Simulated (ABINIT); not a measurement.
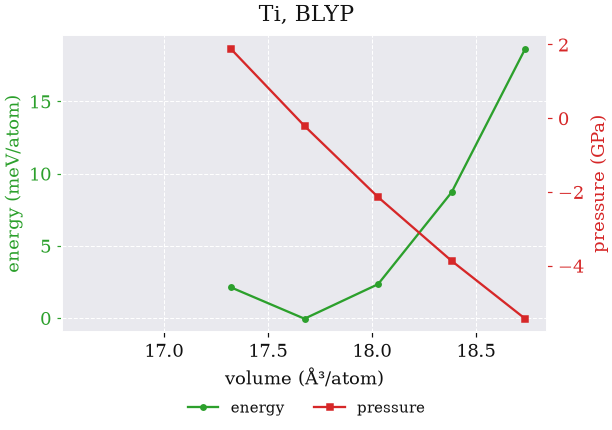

The plot gives the computed energy and pressure against volume for Ti, space group Im-3m (No. 229).

Cell as given: a = 2.842 Å, b = 2.842 Å, c = 2.842 Å, α = 109.47°, β = 109.47°, γ = 109.47°; 1 atom.

Method: plane-wave DFT, no spin polarisation; energies at scaled volumes of the given cell, shape and fractions fixed, counted from the fit's minimum, third-order Birch-Murnaghan fit (ABINIT 10.8.3). Level: BLYP.

k mesh 11×11×11; occupations Fermi–Dirac; smearing width 0.05 eV; potentials JTH PAW PBE v2.0; wave cutoff 489.8 eV; program settings ecut fine grid 979.61 eV.

The points at volume 16.62 Å³/atom and 16.97 Å³/atom are left out of the plot. What values does the calculation give there?

| volume (Å³/atom) | energy (meV/atom) | pressure (GPa) |
| --- | --- | --- |
| 16.62 | 21.53 | 6.68 |
| 16.97 | 9.16 | 4.17 |

Note: pressures at fixed basis lie under the slope of the energies.

The BLYP equation of state behind this needed 57 s of wall time on one thread of Arm Neoverse V1. Command: `abinit run.abi > log 2>&1`. The host was shared with other jobs.
